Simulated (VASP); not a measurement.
Molecular dynamics of KMgF3 (part 1 of 4)

System: KMgF3 (5 atoms in the cell).
Method: Kohn-Sham DFT of a periodic cell, PBE, VASP PAW PBE potentials, recommended, no spin polarisation (VASP 6.6.1).

The structure derives from an entry of the Crystallography Open Database.

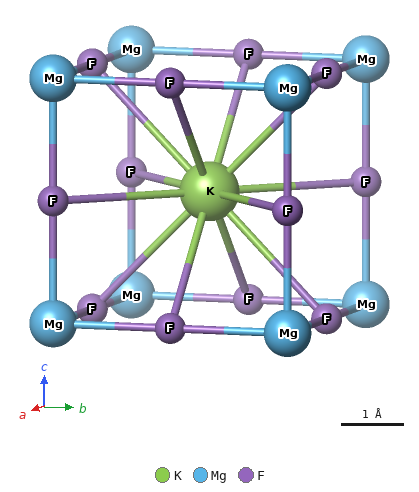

Fig. 1: The structure as given in the input (ball-and-stick view of the cell of the calculation, seen slightly off an axis).

### INCAR
```
PREC = Accurate
ENCUT = 520
EDIFF = 1E-5
ISMEAR = -1
SIGMA = 0.05
LREAL = False
LASPH = True
NELM = 60
ALGO = Fast
ISIF = 2
LWAVE = False
LCHARG = True
GGA = PE
IBRION = 0
NSW = 20
POTIM = 3.0
TEBEG = 300.0
TEEND = 300.0
ISYM = 0
NELMIN = 4
RANDOM_SEED = 579467 0 0
MDALGO = 3
LANGEVIN_GAMMA = 10 10 10
```

### KPOINTS
```
regular mesh
0
Gamma
  4 4 4
```

### POSCAR
```
KMgF3
1.0
    4.0023400000      0.0000000000      0.0000000000
    0.0000000000      4.0023400000      0.0000000000
    0.0000000000      0.0000000000      4.0023400000
K Mg F
1 1 3
Direct
    0.5000000000      0.5000000000      0.5000000000
    0.0000000000      0.0000000000      0.0000000000
    0.5000000000      0.0000000000      0.0000000000
    0.0000000000      0.5000000000      0.0000000000
    0.0000000000      0.0000000000      0.5000000000
```

Launched with:
```bash
cat potpaw_PBE.64/K_sv/POTCAR potpaw_PBE.64/Mg/POTCAR potpaw_PBE.64/F/POTCAR > POTCAR
mpirun -np 1 vasp_std > vasp.out
```

### OSZICAR
```
N       E                     dE             d eps       ncg     rms          rms(c)
DAV:   1     0.246346203087E+03    0.24635E+03   -0.17818E+04  1472   0.153E+03
DAV:   2    -0.142831045531E+02   -0.26063E+03   -0.25305E+03  1904   0.395E+02
DAV:   3    -0.259738026794E+02   -0.11691E+02   -0.11659E+02  1852   0.823E+01
DAV:   4    -0.266396420795E+02   -0.66584E+00   -0.66486E+00  2460   0.113E+01
DAV:   5    -0.266415719203E+02   -0.19298E-02   -0.19298E-02  1740   0.685E-01    0.899E+00
RMM:   6    -0.243979382805E+02    0.22436E+01   -0.89242E+00  1440   0.189E+01    0.354E+00
RMM:   7    -0.244285109980E+02   -0.30573E-01   -0.68789E-01  1441   0.448E+00    0.229E+00
RMM:   8    -0.244270610583E+02    0.14499E-02   -0.10971E-01  1492   0.309E+00    0.467E-01
RMM:   9    -0.244291511386E+02   -0.20901E-02   -0.20658E-02  1659   0.942E-01    0.202E-01
RMM:  10    -0.244297269820E+02   -0.57584E-03   -0.83151E-03  1680   0.556E-01    0.172E-01
RMM:  11    -0.244304091803E+02   -0.68220E-03   -0.30234E-03  1636   0.356E-01    0.111E-01
RMM:  12    -0.244303641005E+02    0.45080E-04   -0.92354E-04  1635   0.187E-01    0.348E-02
RMM:  13    -0.244304054143E+02   -0.41314E-04   -0.59238E-04  1614   0.159E-01    0.305E-02
RMM:  14    -0.244304121334E+02   -0.67191E-05   -0.21979E-04  1518   0.786E-02    0.645E-03
RMM:  15    -0.244304233723E+02   -0.11239E-04   -0.10415E-04  1169   0.414E-02    0.466E-03
RMM:  16    -0.244304281229E+02   -0.47506E-05   -0.41084E-05  1005   0.254E-02
      1 T=   305. E= -.24233287E+02 F= -.24430428E+02 E0= -.24430428E+02  EK= 0.19714E+00 SP= 0.00E+00 SK= 0.00E+00
       N       E                     dE             d eps       ncg     rms          rms(c)
DAV:   1    -0.244105239737E+02    0.19899E-01   -0.90641E+00  1496   0.254E+01    0.313E-01
RMM:   2    -0.244263052974E+02   -0.15781E-01   -0.16456E-01  1440   0.349E+00    0.136E-01
RMM:   3    -0.244262256211E+02    0.79676E-04   -0.82798E-03  1458   0.901E-01    0.112E-01
RMM:   4    -0.244259389488E+02    0.28667E-03   -0.19467E-03  1619   0.351E-01    0.321E-02
RMM:   5    -0.244259637133E+02   -0.24765E-04   -0.38105E-04  1885   0.131E-01    0.237E-02
RMM:   6    -0.244259712807E+02   -0.75673E-05   -0.18978E-04  1827   0.816E-02    0.905E-03
RMM:   7    -0.244259776519E+02   -0.63713E-05   -0.71414E-05  1468   0.461E-02
      2 T=   296. E= -.24234650E+02 F= -.24425978E+02 E0= -.24425978E+02  EK= 0.19133E+00 SP= 0.00E+00 SK= 0.00E+00
       N       E                     dE             d eps       ncg     rms          rms(c)
DAV:   1    -0.244080406569E+02    0.17931E-01   -0.44587E-01  1688   0.774E+00    0.134E-01
RMM:   2    -0.244122603416E+02   -0.42197E-02   -0.43718E-02  1440   0.166E+00    0.504E-02
RMM:   3    -0.244123045881E+02   -0.44246E-04   -0.23673E-03  1533   0.433E-01    0.447E-02
RMM:   4    -0.244123129515E+02   -0.83634E-05   -0.50059E-04  1728   0.152E-01    0.230E-02
RMM:   5    -0.244123233289E+02   -0.10377E-04   -0.17480E-04  1572   0.661E-02    0.117E-02
RMM:   6    -0.244123285943E+02   -0.52654E-05   -0.68497E-05  1179   0.379E-02
      3 T=   248. E= -.24251801E+02 F= -.24412329E+02 E0= -.24412329E+02  EK= 0.16053E+00 SP= 0.00E+00 SK= 0.00E+00
       N       E                     dE             d eps       ncg     rms          rms(c)
DAV:   1    -0.243921734016E+02    0.20150E-01   -0.53536E-01  1640   0.863E+00    0.165E-01
RMM:   2    -0.243967817078E+02   -0.46083E-02   -0.48195E-02  1440   0.179E+00    0.641E-02
RMM:   3    -0.243968367121E+02   -0.55004E-04   -0.23250E-03  1515   0.460E-01    0.583E-02
RMM:   4    -0.243967894491E+02    0.47263E-04   -0.44973E-04  1803   0.157E-01    0.262E-02
RMM:   5    -0.243967944973E+02   -0.50482E-05   -0.18128E-04  1857   0.749E-02    0.106E-02
RMM:   6    -0.243968004879E+02   -0.59907E-05   -0.69732E-05  1258   0.404E-02
      4 T=   217. E= -.24256293E+02 F= -.24396800E+02 E0= -.24396800E+02  EK= 0.14051E+00 SP= 0.00E+00 SK= 0.00E+00
       N       E                     dE             d eps       ncg     rms          rms(c)
DAV:   1    -0.243735215117E+02    0.23273E-01   -0.51879E-01  1664   0.849E+00    0.160E-01
RMM:   2    -0.243785468790E+02   -0.50254E-02   -0.51832E-02  1440   0.186E+00    0.655E-02
RMM:   3    -0.243785768469E+02   -0.29968E-04   -0.25238E-03  1595   0.472E-01    0.569E-02
RMM:   4    -0.243785561510E+02    0.20696E-04   -0.50608E-04  1865   0.166E-01    0.293E-02
RMM:   5    -0.243785632451E+02   -0.70941E-05   -0.18866E-04  1804   0.738E-02    0.163E-02
RMM:   6    -0.243785674575E+02   -0.42124E-05   -0.76779E-05  1510   0.466E-02
      5 T=   213. E= -.24241023E+02 F= -.24378567E+02 E0= -.24378567E+02  EK= 0.13754E+00 SP= 0.00E+00 SK= 0.00E+00
       N       E                     dE             d eps       ncg     rms          rms(c)
DAV:   1    -0.243564578151E+02    0.22105E-01   -0.28353E-01  1616   0.722E+00    0.130E-01
RMM:   2    -0.243599534842E+02   -0.34957E-02   -0.36310E-02  1440   0.160E+00    0.572E-02
RMM:   3    -0.243600210214E+02   -0.67537E-04   -0.18171E-03  1510   0.409E-01    0.462E-02
RMM:   4    -0.243600156785E+02    0.53430E-05   -0.34726E-04  1868   0.138E-01    0.324E-02
RMM:   5    -0.243600100576E+02    0.56208E-05   -0.13484E-04  1782   0.710E-02    0.118E-02
RMM:   6    -0.243600147731E+02   -0.47155E-05   -0.59638E-05  1214   0.385E-02
      6 T=   197. E= -.24232996E+02 F= -.24360015E+02 E0= -.24360015E+02  EK= 0.12702E+00 SP= 0.00E+00 SK= 0.00E+00
       N       E                     dE             d eps       ncg     rms          rms(c)
DAV:   1    -0.243397191405E+02    0.20291E-01   -0.58522E-01  1596   0.841E+00    0.153E-01
RMM:   2    -0.243440520637E+02   -0.43329E-02   -0.45170E-02  1440   0.173E+00    0.590E-02
RMM:   3    -0.243440937307E+02   -0.41667E-04   -0.22470E-03  1552   0.438E-01    0.524E-02
RMM:   4    -0.243440733462E+02    0.20384E-04   -0.43336E-04  1853   0.145E-01    0.276E-02
RMM:   5    -0.243440744833E+02   -0.11371E-05   -0.17066E-04  1785   0.763E-02    0.825E-03
RMM:   6    -0.243440812198E+02   -0.67366E-05   -0.73542E-05  1292   0.415E-02
      7 T=   162. E= -.24239427E+02 F= -.24344081E+02 E0= -.24344081E+02  EK= 0.10465E+00 SP= 0.00E+00 SK= 0.00E+00
       N       E                     dE             d eps       ncg     rms          rms(c)
DAV:   1    -0.243297776489E+02    0.14297E-01   -0.96104E-01  1520   0.947E+00    0.150E-01
RMM:   2    -0.243340393494E+02   -0.42617E-02   -0.44354E-02  1440   0.176E+00    0.661E-02
RMM:   3    -0.243340421968E+02   -0.28473E-05   -0.22142E-03  1535   0.453E-01    0.538E-02
RMM:   4    -0.243339864999E+02    0.55697E-04   -0.43862E-04  1769   0.157E-01    0.230E-02
RMM:   5    -0.243339901008E+02   -0.36009E-05   -0.17769E-04  1789   0.787E-02    0.102E-02
RMM:   6    -0.243339954569E+02   -0.53560E-05   -0.69862E-05  1298   0.418E-02
      8 T=   149. E= -.24237574E+02 F= -.24333995E+02 E0= -.24333995E+02  EK= 0.96421E-01 SP= 0.00E+00 SK= 0.00E+00
       N       E                     dE             d eps       ncg     rms          rms(c)
DAV:   1    -0.243208526284E+02    0.13137E-01   -0.81398E-01  1520   0.922E+00    0.159E-01
RMM:   2    -0.243253865370E+02   -0.45339E-02   -0.47019E-02  1440   0.182E+00    0.617E-02
RMM:   3    -0.243254093689E+02   -0.22832E-04   -0.24118E-03  1591   0.466E-01    0.545E-02
RMM:   4    -0.243253736023E+02    0.35767E-04   -0.47201E-04  1866   0.160E-01    0.224E-02
RMM:   5    -0.243253811819E+02   -0.75796E-05   -0.19003E-04  1887   0.780E-02    0.781E-03
RMM:   6    -0.243253881294E+02   -0.69475E-05   -0.74977E-05  1319   0.424E-02
      9 T=   177. E= -.24211244E+02 F= -.24325388E+02 E0= -.24325388E+02  EK= 0.11414E+00 SP= 0.00E+00 SK= 0.00E+00
       N       E                     dE             d eps       ncg     rms          rms(c)
DAV:   1    -0.243128311113E+02    0.12550E-01   -0.95422E-01  1552   0.993E+00    0.171E-01
RMM:   2    -0.243180170093E+02   -0.51859E-02   -0.53672E-02  1440   0.189E+00    0.689E-02
RMM:   3    -0.243180199575E+02   -0.29482E-05   -0.25891E-03  1609   0.486E-01    0.583E-02
RMM:   4    -0.243179584218E+02    0.61536E-04   -0.50307E-04  1850   0.175E-01    0.183E-02
RMM:   5    -0.243179705242E+02   -0.12102E-04   -0.18896E-04  1905   0.782E-02    0.841E-03
RMM:   6    -0.243179784675E+02   -0.79433E-05   -0.77428E-05  1279   0.430E-02
     10 T=   187. E= -.24197387E+02 F= -.24317978E+02 E0= -.24317978E+02  EK= 0.12059E+00 SP= 0.00E+00 SK= 0.00E+00
       N       E                     dE             d eps       ncg     rms          rms(c)
DAV:   1    -0.243052474652E+02    0.12723E-01   -0.36411E-01  1576   0.711E+00    0.134E-01
RMM:   2    -0.243086304135E+02   -0.33829E-02   -0.35243E-02  1440   0.158E+00    0.559E-02
RMM:   3    -0.243086741231E+02   -0.43710E-04   -0.17960E-03  1582   0.409E-01    0.450E-02
RMM:   4    -0.243086662958E+02    0.78273E-05   -0.31980E-04  1974   0.136E-01    0.312E-02
RMM:   5    -0.243086586188E+02    0.76770E-05   -0.14281E-04  1844   0.760E-02    0.971E-03
RMM:   6    -0.243086639144E+02   -0.52956E-05   -0.62925E-05  1256   0.404E-02
     11 T=   151. E= -.24210822E+02 F= -.24308664E+02 E0= -.24308664E+02  EK= 0.97842E-01 SP= 0.00E+00 SK= 0.00E+00
       N       E                     dE             d eps       ncg     rms          rms(c)
DAV:   1    -0.242931561495E+02    0.15502E-01   -0.27768E-01  1600   0.662E+00    0.128E-01
RMM:   2    -0.242960842801E+02   -0.29281E-02   -0.30370E-02  1440   0.142E+00    0.518E-02
RMM:   3    -0.242961045755E+02   -0.20295E-04   -0.14245E-03  1586   0.359E-01    0.453E-02
RMM:   4    -0.242960787038E+02    0.25872E-04   -0.26415E-04  1867   0.127E-01    0.189E-02
RMM:   5    -0.242960826533E+02   -0.39495E-05   -0.92138E-05  1446   0.529E-02
     12 T=   120. E= -.24218383E+02 F= -.24296083E+02 E0= -.24296083E+02  EK= 0.77700E-01 SP= 0.00E+00 SK= 0.00E+00
       N       E                     dE             d eps       ncg     rms          rms(c)
DAV:   1    -0.242810831045E+02    0.14996E-01   -0.52497E-01  1524   0.747E+00    0.143E-01
RMM:   2    -0.242842902402E+02   -0.32071E-02   -0.33379E-02  1440   0.151E+00    0.515E-02
RMM:   3    -0.242843055215E+02   -0.15281E-04   -0.16816E-03  1580   0.391E-01    0.452E-02
RMM:   4    -0.242842924945E+02    0.13027E-04   -0.33107E-04  2001   0.133E-01    0.266E-02
RMM:   5    -0.242842893876E+02    0.31069E-05   -0.13547E-04  1884   0.703E-02    0.768E-03
RMM:   6    -0.242842957897E+02   -0.64021E-05   -0.65190E-05  1280   0.391E-02
     13 T=   128. E= -.24201587E+02 F= -.24284296E+02 E0= -.24284296E+02  EK= 0.82709E-01 SP= 0.00E+00 SK= 0.00E+00
       N       E                     dE             d eps       ncg     rms          rms(c)
DAV:   1    -0.242692371068E+02    0.15052E-01   -0.81409E-01  1528   0.930E+00    0.165E-01
RMM:   2    -0.242741248323E+02   -0.48877E-02   -0.50790E-02  1440   0.187E+00    0.684E-02
RMM:   3    -0.242741388161E+02   -0.13984E-04   -0.24308E-03  1538   0.474E-01    0.595E-02
RMM:   4    -0.242740990732E+02    0.39743E-04   -0.42977E-04  1884   0.157E-01    0.278E-02
RMM:   5    -0.242740984990E+02    0.57418E-06   -0.16523E-04  1887   0.787E-02    0.886E-03
RMM:   6    -0.242741051482E+02   -0.66492E-05   -0.72903E-05  1300   0.422E-02
     14 T=   164. E= -.24168361E+02 F= -.24274105E+02 E0= -.24274105E+02  EK= 0.10574E+00 SP= 0.00E+00 SK= 0.00E+00
       N       E                     dE             d eps       ncg     rms          rms(c)
DAV:   1    -0.242606548990E+02    0.13444E-01   -0.16324E-01  1612   0.630E+00    0.123E-01
RMM:   2    -0.242635781571E+02   -0.29233E-02   -0.30618E-02  1440   0.149E+00    0.490E-02
RMM:   3    -0.242636318746E+02   -0.53717E-04   -0.15126E-03  1502   0.386E-01    0.424E-02
RMM:   4    -0.242636279112E+02    0.39634E-05   -0.27502E-04  1890   0.130E-01    0.297E-02
RMM:   5    -0.242636217273E+02    0.61838E-05   -0.98675E-05  1710   0.601E-02
     15 T=   170. E= -.24153465E+02 F= -.24263622E+02 E0= -.24263622E+02  EK= 0.11016E+00 SP= 0.00E+00 SK= 0.00E+00
       N       E                     dE             d eps       ncg     rms          rms(c)
DAV:   1    -0.242493835518E+02    0.14244E-01   -0.67913E-01  1492   0.876E+00    0.148E-01
RMM:   2    -0.242537560845E+02   -0.43725E-02   -0.45438E-02  1440   0.179E+00    0.617E-02
RMM:   3    -0.242537737886E+02   -0.17704E-04   -0.22581E-03  1532   0.462E-01    0.534E-02
RMM:   4    -0.242537293935E+02    0.44395E-04   -0.41228E-04  1868   0.160E-01    0.242E-02
RMM:   5    -0.242537300923E+02   -0.69876E-06   -0.15773E-04  1854   0.797E-02    0.101E-02
RMM:   6    -0.242537348723E+02   -0.47800E-05   -0.71012E-05  1326   0.436E-02
     16 T=   183. E= -.24135266E+02 F= -.24253735E+02 E0= -.24253735E+02  EK= 0.11847E+00 SP= 0.00E+00 SK= 0.00E+00
       N       E                     dE             d eps       ncg     rms          rms(c)
DAV:   1    -0.242335420310E+02    0.20188E-01   -0.10730E+00  1468   0.107E+01    0.189E-01
RMM:   2    -0.242397806913E+02   -0.62387E-02   -0.64440E-02  1440   0.212E+00    0.730E-02
RMM:   3    -0.242398291577E+02   -0.48466E-04   -0.32146E-03  1577   0.544E-01    0.654E-02
RMM:   4    -0.242397944727E+02    0.34685E-04   -0.58871E-04  1943   0.184E-01    0.302E-02
RMM:   5    -0.242397981459E+02   -0.36732E-05   -0.20917E-04  1962   0.842E-02    0.991E-03
RMM:   6    -0.242398078514E+02   -0.97055E-05   -0.91564E-05  1342   0.466E-02
     17 T=   211. E= -.24103232E+02 F= -.24239808E+02 E0= -.24239808E+02  EK= 0.13658E+00 SP= 0.00E+00 SK= 0.00E+00
       N       E                     dE             d eps       ncg     rms          rms(c)
DAV:   1    -0.242302362277E+02    0.95619E-02   -0.11873E+00  1480   0.111E+01    0.203E-01
RMM:   2    -0.242372247778E+02   -0.69886E-02   -0.72257E-02  1440   0.224E+00    0.820E-02
RMM:   3    -0.242372564253E+02   -0.31647E-04   -0.35910E-03  1585   0.574E-01    0.706E-02
RMM:   4    -0.242371990585E+02    0.57367E-04   -0.68894E-04  1988   0.196E-01    0.349E-02
RMM:   5    -0.242371991310E+02   -0.72530E-07   -0.27771E-04  1997   0.987E-02    0.120E-02
RMM:   6    -0.242372118318E+02   -0.12701E-04   -0.12385E-04  1526   0.547E-02    0.643E-03
RMM:   7    -0.242372173658E+02   -0.55340E-05   -0.57833E-05  1262   0.362E-02
     18 T=   199. E= -.24108867E+02 F= -.24237217E+02 E0= -.24237217E+02  EK= 0.12835E+00 SP= 0.00E+00 SK= 0.00E+00
       N       E                     dE             d eps       ncg     rms          rms(c)
DAV:   1    -0.242393012065E+02   -0.20894E-02   -0.68339E-01  1588   0.887E+00    0.142E-01
RMM:   2    -0.242433701265E+02   -0.40689E-02   -0.41924E-02  1440   0.172E+00    0.586E-02
RMM:   3    -0.242434014776E+02   -0.31351E-04   -0.20991E-03  1526   0.441E-01    0.516E-02
RMM:   4    -0.242433689544E+02    0.32523E-04   -0.39867E-04  1856   0.151E-01    0.221E-02
RMM:   5    -0.242433716361E+02   -0.26817E-05   -0.14353E-04  1802   0.707E-02    0.737E-03
RMM:   6    -0.242433779879E+02   -0.63518E-05   -0.62114E-05  1204   0.379E-02
     19 T=   177. E= -.24129111E+02 F= -.24243378E+02 E0= -.24243378E+02  EK= 0.11427E+00 SP= 0.00E+00 SK= 0.00E+00
       N       E                     dE             d eps       ncg     rms          rms(c)
DAV:   1    -0.242463756051E+02   -0.30040E-02   -0.53221E-01  1520   0.817E+00    0.144E-01
RMM:   2    -0.242500709957E+02   -0.36954E-02   -0.38788E-02  1440   0.169E+00    0.597E-02
RMM:   3    -0.242501199825E+02   -0.48987E-04   -0.19604E-03  1517   0.433E-01    0.494E-02
RMM:   4    -0.242500971200E+02    0.22863E-04   -0.37959E-04  1912   0.147E-01    0.290E-02
RMM:   5    -0.242500951577E+02    0.19623E-05   -0.15351E-04  1832   0.749E-02    0.976E-03
RMM:   6    -0.242501006925E+02   -0.55348E-05   -0.65281E-05  1256   0.405E-02
     20 T=   181. E= -.24133273E+02 F= -.24250101E+02 E0= -.24250101E+02  EK= 0.11683E+00 SP= 0.00E+00 SK= 0.00E+00
```

### Parts of OUTCAR
```
PREC = Accurate
   ENCUT = 520
   EDIFF = 1E-5
   ISMEAR = -1
   LREAL = False
   LASPH = True
   NELM = 60
   ISIF = 2
   GGA = PE
   IBRION = 0
   NSW = 20
   POTIM = 3.0
   TEBEG = 300.0
   ISYM = 0
   NELMIN = 4

 ion  position               nearest neighbor table
   1  0.500  0.500  0.500-   3 2.83   4 2.83   5 2.83   3 2.83   4 2.83   3 2.83   5 2.83   3 2.83
                             4 2.83   5 2.83   4 2.83   5 2.83   2 3.47   2 3.47   2 3.47   2 3.47
   2  0.000  0.000  0.000-   3 2.00   4 2.00   5 2.00   5 2.00   4 2.00   3 2.00   1 3.47   1 3.47
                             1 3.47   1 3.47   1 3.47   1 3.47   1 3.47   1 3.47
   3  0.500  0.000  0.000-   2 2.00   2 2.00   1 2.83   1 2.83   1 2.83   1 2.83
   4  0.000  0.500  0.000-   2 2.00   2 2.00   1 2.83   1 2.83   1 2.83   1 2.83
   5  0.000  0.000  0.500-   2 2.00   2 2.00   1 2.83   1 2.83   1 2.83   1 2.83

IMPORTANT INFORMATION: All symmetrisations will be switched off!
NOSYMM: (Re-)initialisation of all symmetry stuff for point group C_1.

----------------------------------------------------------------------------------------

                                     Primitive cell

  volume of cell :      64.1124

  direct lattice vectors                    reciprocal lattice vectors
     4.002340000  0.000000000  0.000000000     0.249853836  0.000000000  0.000000000
     0.000000000  4.002340000  0.000000000     0.000000000  0.249853836  0.000000000
     0.000000000  0.000000000  4.002340000     0.000000000  0.000000000  0.249853836

  length of vectors
     4.002340000  4.002340000  4.002340000     0.249853836  0.249853836  0.249853836

  position of ions in fractional coordinates (direct lattice)
     0.500000000  0.500000000  0.500000000
     0.000000000  0.000000000  0.000000000
     0.500000000  0.000000000  0.000000000
     0.000000000  0.500000000  0.000000000
     0.000000000  0.000000000  0.500000000

  ion indices of the primitive-cell ions
   primitive index   ion index
                 1           1
                 2           2
                 3           3
                 4           4
                 5           5

----------------------------------------------------------------------------------------

 KPOINTS: regular mesh

Automatic generation of k-mesh.
 Grid dimensions read from file:
 generate k-points for:    4    4    4

 Generating k-lattice:

  Cartesian coordinates                     Fractional coordinates (reciprocal lattice)
     0.062463459  0.000000000  0.000000000     0.250000000  0.000000000  0.000000000
     0.000000000  0.062463459  0.000000000     0.000000000  0.250000000  0.000000000
     0.000000000  0.000000000  0.062463459     0.000000000  0.000000000  0.250000000

  Length of vectors
     0.062463459  0.062463459  0.062463459

  Shift w.r.t. Gamma in fractional coordinates (k-lattice)
     0.000000000  0.000000000  0.000000000

 Subroutine IBZKPT returns following result:
 ===========================================

 Found     36 irreducible k-points:
```

The PBE dynamics run behind this (5 atoms in its input) needed 3.3 min on one MPI rank of Intel Xeon 6975P-C (Granite Rapids). The host was shared, so the time is rough.
